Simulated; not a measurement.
**C₄H₅N: a spread of methods and bases**

Aim: run C₄H₅N under a spread of inputs, and see what each costs and gives.

Method: the settings change from run to run; program: unnamed code, Gaussian basis.

### 1 The molecule

An earlier PBE0-D4 in a triple-zeta def2 set relaxation fixed the geometry.

SMILES `CC1=NC=C1`, 10 atoms, charge 0, spin multiplicity 1.

Atoms are counted from 1 here; the program's logs count them from 0.

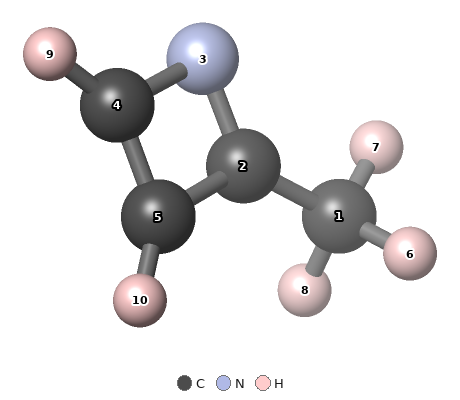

The structure; carbon dark grey, nitrogen light blue, hydrogen pink; atoms are numbered from 1 in the order of the file.

### 2 LC-wPBE/cc-pVTZ

Options: atoms shaken by 0.03 Å.

Contents of in.yaml:

```yaml
crystal:
  periodic: [false, false, false]
  atoms:
    - {symbol: C, position_ang: [-1.009603, -0.926180, -0.783420]}
    - {symbol: C, position_ang: [-0.070437, -0.261534, 0.043343]}
    - {symbol: N, position_ang: [0.394768, -0.627239, 1.223692]}
    - {symbol: C, position_ang: [1.219902, 0.684502, 1.189148]}
    - {symbol: C, position_ang: [0.657898, 1.155946, 0.036259]}
    - {symbol: H, position_ang: [-1.968522, -0.263886, -0.966665]}
    - {symbol: H, position_ang: [-1.225132, -1.872727, -0.406181]}
    - {symbol: H, position_ang: [-0.560320, -1.021679, -1.792067]}
    - {symbol: H, position_ang: [1.849979, 1.073093, 1.921418]}
    - {symbol: H, position_ang: [0.742259, 1.992388, -0.543051]}
basis:
  gaussian: {orbitals: cc-pVTZ}
hamiltonian: {xc: {name: LC-wPBE}}
```

On the command line:

```console
> dft run in.yaml --threads 2 --pin off --events-out ev --progress --plain --max-ram 4352MiB
```

The log of the run:

```text
Functional definition: LC-wPBE
  name "LC-wPBE"
  cite "Vydrov & Scuseria, J. Chem. Phys. 125, 234109 (2006) doi:10.1063/1.2409292"
  cite "Heyd & Scuseria, J. Chem. Phys. 120, 7274 (2004) doi:10.1063/1.1668634"
  cite "Ernzerhof & Perdew, J. Chem. Phys. 109, 3313 (1998) doi:10.1063/1.476928"
  cite "Perdew, Burke & Ernzerhof, Phys. Rev. Lett. 77, 3865 (1996) doi:10.1103/PhysRevLett.77.3865"
  parent pbe
  parameter omega = 0.4/bohr
  exchange = pbe_x_sr(omega) + exact_x_lr(omega)
  correlation = pbe_c
1131 factors; their error is unknown
353 factors; integrals over basis functions are off by at most 2.2e-5 eV
mean field evaluation 1: about -5708.8253 eV, gradient 4.5e1 eV
mean field evaluation 2: about -5710.1727 eV, gradient 4.0e1 eV
mean field evaluation 4: about -5713.2109 eV, gradient 2.8e0 eV
mean field evaluation 8: about -5713.2434 eV, gradient 2.7e-1 eV
mean field evaluation 16: about -5713.2170 eV, gradient 3.1e-4 eV
mean field -5713.21700797 eV, -209.9568524852 hartree, gradient 3.4e-5 eV, S^2 0.000000; 0 other end points of the search recorded, 0 dependent functions left out
reference -5713.21700797 eV, -209.9568524854 hartree; 18, 18 occupied and 202, 202 virtual orbitals, 1131 factors
Total energy: -5713.21700797 eV, -209.9568524854 hartree
```

Wall time 3.2 s (2 threads of Arm Neoverse V1, shared host).

### 3 B3LYP5/cc-pVTZ-DK

Set apart from the defaults: density fitting with def2-universal-jkfit.

Contents of in.yaml:

```yaml
crystal:
  periodic: [false, false, false]
  atoms:
    - {symbol: C, position_ang: [-1.010598, -0.899364, -0.816110]}
    - {symbol: C, position_ang: [-0.062185, -0.228842, 0.081072]}
    - {symbol: N, position_ang: [0.431849, -0.631882, 1.192235]}
    - {symbol: C, position_ang: [1.180734, 0.700025, 1.216192]}
    - {symbol: C, position_ang: [0.679163, 1.132563, 0.068112]}
    - {symbol: H, position_ang: [-1.908587, -0.285273, -0.942203]}
    - {symbol: H, position_ang: [-1.284220, -1.874863, -0.413422]}
    - {symbol: H, position_ang: [-0.568648, -1.019288, -1.810885]}
    - {symbol: H, position_ang: [1.863646, 1.044064, 1.982368]}
    - {symbol: H, position_ang: [0.762042, 2.011558, -0.554459]}
basis:
  gaussian: {orbitals: cc-pVTZ-DK, fitting: {mean_field: def2-universal-jkfit}}
hamiltonian: {xc: {name: B3LYP5}}
```

The command is unchanged.

The log of the run (excerpt; [...] marks lines left out):

```text
Functional definition: B3LYP5
  name "B3LYP5"
  cite "Stephens, Devlin, Chabalowski & Frisch, J. Phys. Chem. 98, 11623 (1994) doi:10.1021/j100096a001"
  cite "Becke, Phys. Rev. A 38, 3098 (1988) doi:10.1103/PhysRevA.38.3098"
  cite "Lee, Yang & Parr, Phys. Rev. B 37, 785 (1988) doi:10.1103/PhysRevB.37.785"
  cite "Vosko, Wilk & Nusair, Can. J. Phys. 58, 1200 (1980) doi:10.1139/p80-159"
[...]
467 factors; integrals over basis functions are off by at most 9.4e-1 eV
[...]
mean field -5716.75371464 eV, -210.0868240581 hartree, gradient 6.1e-5 eV, S^2 0.000000; 0 other end points of the search recorded, 0 dependent functions left out
reference -5716.75396142 eV, -210.0868331270 hartree; 18, 18 occupied and 202, 202 virtual orbitals, 467 factors
Total energy: -5716.75396142 eV, -210.0868331270 hartree
Relativity: scalar
```

Run time: 2.5 s. Hardware: 2 threads of Arm Neoverse V1, shared host.

### 4 HF/def2-SVP

Set apart from the defaults: finite nuclei.

in.yaml, as its differences from that of step 3:

```diff
@@ -14,3 +14,4 @@
 basis:
-  gaussian: {orbitals: cc-pVTZ-DK, fitting: {mean_field: def2-universal-jkfit}}
-hamiltonian: {xc: {name: B3LYP5}}
+  gaussian: {orbitals: def2-SVP, nuclear_model: gaussian}
+hamiltonian: {xc: {name: HF}}
+output: {forces: true}
```

Same command.

The log of the run (excerpt; [...] marks lines left out):

```text
Functional definition: HF
  name "HF"
  cite "Fock, Z. Phys. 61, 126 (1930) doi:10.1007/BF01340294"
  parent pbe
[...]
986 factors; integrals over basis functions are off by at most 1.2e-3 eV
[...]
mean field -5674.55044362 eV, -208.5358824546 hartree, gradient 1.2e-5 eV, S^2 0.000000; 0 other end points of the search recorded, 0 dependent functions left out
[...]
reference -5674.55044362 eV, -208.5358824546 hartree; 18, 18 occupied and 77, 77 virtual orbitals, 986 factors
Total energy: -5674.55044362 eV, -208.5358824546 hartree
Atom 0 at    -1.010598    -0.899364    -0.816110 Å, force    -0.367937    -0.193977    -0.402584 eV/Å
Atom 1 at    -0.062185    -0.228842     0.081072 Å, force     0.767189    -0.163462     1.332685 eV/Å
Atom 2 at     0.431849    -0.631882     1.192235 Å, force    -0.141409     1.121746    -1.180635 eV/Å
Atom 3 at     1.180734     0.700025     1.216192 Å, force    -0.361615    -0.467724    -0.160300 eV/Å
Atom 4 at     0.679163     1.132563     0.068112 Å, force     0.100965    -0.213690     0.338864 eV/Å
Atom 5 at    -1.908587    -0.285273    -0.942203 Å, force     0.056648    -0.050165     0.047677 eV/Å
Atom 6 at    -1.284220    -1.874863    -0.413422 Å, force     0.018647     0.067464    -0.028332 eV/Å
Atom 7 at    -0.568648    -1.019288    -1.810885 Å, force    -0.004482    -0.017430     0.087805 eV/Å
Atom 8 at     1.863646     1.044064     1.982368 Å, force    -0.034801     0.006393    -0.060109 eV/Å
Atom 9 at     0.762042     2.011558    -0.554459 Å, force    -0.033205    -0.089157     0.024928 eV/Å
Dipole moment:    -0.077260     0.327003    -0.398759 e Å
```

It took 0.85 s on 2 threads of Arm Neoverse V1, shared host.

Largest force 1.635 eV/Å, dipole 2.50 D.

### 5 wB97M-V/def2-TZVPP

Options: multiplicity 3, finite nuclei.

in.yaml, as its differences from that of step 4:

```diff
@@ -14,4 +14,4 @@
 basis:
-  gaussian: {orbitals: def2-SVP, nuclear_model: gaussian}
-hamiltonian: {xc: {name: HF}}
-output: {forces: true}
+  gaussian: {orbitals: def2-TZVPP, nuclear_model: gaussian}
+magnetization: {spin_polarized: true, initial_magnetization: 2}
+hamiltonian: {xc: {name: wB97M-V}}
```

The command is unchanged.

The log of the run (excerpt; [...] marks lines left out):

```text
Functional definition: wB97M-V
  name "wB97M-V"
  cite "Mardirossian & Head-Gordon, J. Chem. Phys. 144, 214110 (2016) doi:10.1063/1.4952647"
  cite "Becke, J. Chem. Phys. 107, 8554 (1997) doi:10.1063/1.475007"
  cite "Vydrov & Van Voorhis, J. Chem. Phys. 133, 244103 (2010) doi:10.1063/1.3521275"
  # Of w^i u^j: cxij and so on, Table III.
[...]
  gx(w, u) = 1 - cx + cx01*u + cx10*w
  gss(w, u) = css00 + css04*u^4 + css10*w + css20*w^2 + css43*w^4*u^3
  gos(w, u) = cos00 + cos10*w + (cos20 + cos21*u)*w^2 + (cos60 + cos61*u)*w^6
[...]
      + integral(e_c_pw_mod_opposite_spin*gos(b97_w_opposite, b97_u_opposite)) + vv10(b, c)
1170 factors; their error is unknown
291 factors; integrals over basis functions are off by at most 1.0e-5 eV
[...]
mean field -5713.68502375 eV, -209.9740517479 hartree, gradient 8.9e-5 eV, S^2 2.004499; 0 other end points of the search recorded, 0 dependent functions left out
reference -5713.68506882 eV, -209.9740534045 hartree; 19, 17 occupied and 206, 208 virtual orbitals, 1170 factors
Total energy: -5713.68506882 eV, -209.9740534045 hartree
```

Run time: 21 s. Hardware: 2 threads of Arm Neoverse V1, shared host; peak memory 0.82 GiB.

⟨S²⟩ 2.004.

### 6 SPW92/cc-pVDZ

Set apart from the defaults: high accuracy, the search for lower states set to light.

in.yaml, as its differences from that of step 5:

```diff
@@ -14,4 +14,6 @@
 basis:
-  gaussian: {orbitals: def2-TZVPP, nuclear_model: gaussian}
-magnetization: {spin_polarized: true, initial_magnetization: 2}
-hamiltonian: {xc: {name: wB97M-V}}
+  gaussian: {orbitals: cc-pVDZ}
+hamiltonian: {xc: {name: SPW92}}
+accuracy: high
+scf: {lower_state_search: light}
+output: {forces: true}
```

The command is unchanged.

The log of the run (excerpt; [...] marks lines left out):

```text
Functional definition: SPW92
  name "SPW92"
  cite "Dirac, Proc. Camb. Phil. Soc. 26, 376 (1930) doi:10.1017/S0305004100016108"
  cite "Slater, Phys. Rev. 81, 385 (1951) doi:10.1103/PhysRev.81.385"
  cite "Perdew & Wang, Phys. Rev. B 45, 13244 (1992) doi:10.1103/PhysRevB.45.13244"
[...]
2273 factors; integrals over basis functions are off by at most 3.0e-9 eV
[...]
mean field -5664.36487270 eV, -208.1615696275 hartree, gradient 4.6e-8 eV, S^2 0.000000; 0 other end points of the search recorded, 0 dependent functions left out
[...]
reference -5664.36487596 eV, -208.1615697470 hartree; 18, 18 occupied and 77, 77 virtual orbitals, 2273 factors
Total energy: -5664.36487596 eV, -208.1615697470 hartree
Atom 0 at    -1.010598    -0.899364    -0.816110 Å, force     0.521122     0.355081     0.502754 eV/Å
Atom 1 at    -0.062185    -0.228842     0.081072 Å, force    -0.413042     0.075370    -0.702380 eV/Å
Atom 2 at     0.431849    -0.631882     1.192235 Å, force     0.217098    -0.449208     0.718076 eV/Å
Atom 3 at     1.180734     0.700025     1.216192 Å, force    -0.101334    -0.378953     0.167169 eV/Å
Atom 4 at     0.679163     1.132563     0.068112 Å, force    -0.321022    -0.174387    -0.349219 eV/Å
Atom 5 at    -1.908587    -0.285273    -0.942203 Å, force    -0.512737     0.352278    -0.105519 eV/Å
Atom 6 at    -1.284220    -1.874863    -0.413422 Å, force    -0.144700    -0.573724     0.263233 eV/Å
Atom 7 at    -0.568648    -1.019288    -1.810885 Å, force     0.228819    -0.054335    -0.585572 eV/Å
Atom 8 at     1.863646     1.044064     1.982368 Å, force     0.453198     0.217527     0.517186 eV/Å
Atom 9 at     0.762042     2.011558    -0.554459 Å, force     0.072597     0.630351    -0.425727 eV/Å
Dipole moment:    -0.100053     0.244423    -0.363404 e Å
```

It took 3.8 s on 2 threads of Arm Neoverse V1, shared host.

Largest force 0.874 eV/Å, dipole 2.16 D.

(Part 1 of 2 ends here.)
